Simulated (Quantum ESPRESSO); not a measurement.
# Atoms in Be₄B

Be₄B in the tetragonal space group P4/nmm; a = 3.305 Å and c = 6.890 Å. This is the relaxed structure, by LDA in Quantum ESPRESSO.

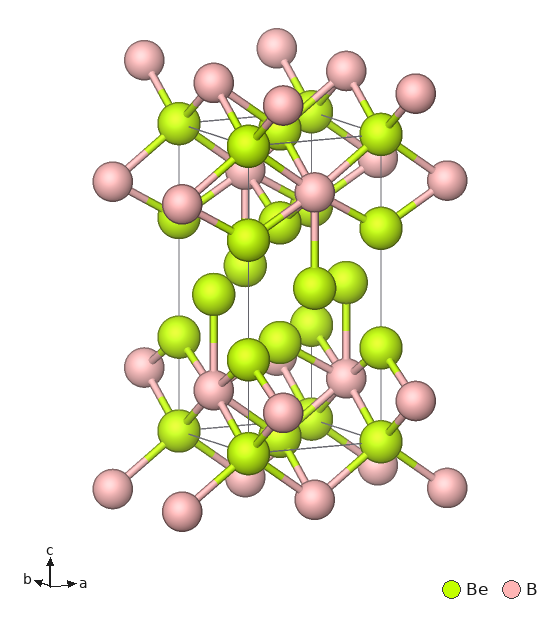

Atoms beyond the cell are drawn where they complete the neighbours of those inside.

Of the 8 Be atoms in the cell, 2 have four B neighbours, 2.02 Å away, at the corners of a regular tetrahedron. 2 have one B neighbour, 2.15 Å away. The other 4 have two B neighbours, 1.90 Å away. Each B is bound to nine Be. The bonds drawn link the atoms into layers; none run from one layer to the next.

With 2 formula units in a cell of 75.2 Å³ the density is 2.07 g/cm³.

Cost of the run (Quantum ESPRESSO's pw.x, cell relaxation, LDA, Be4B, 10 atoms, k-mesh 8×8×4, cutoff 1197.3 eV): 5.2 min of wall time on 4 MPI ranks of Arm Neoverse V1, shared host.

[This study's Quantum ESPRESSO runs used version 7.5.]
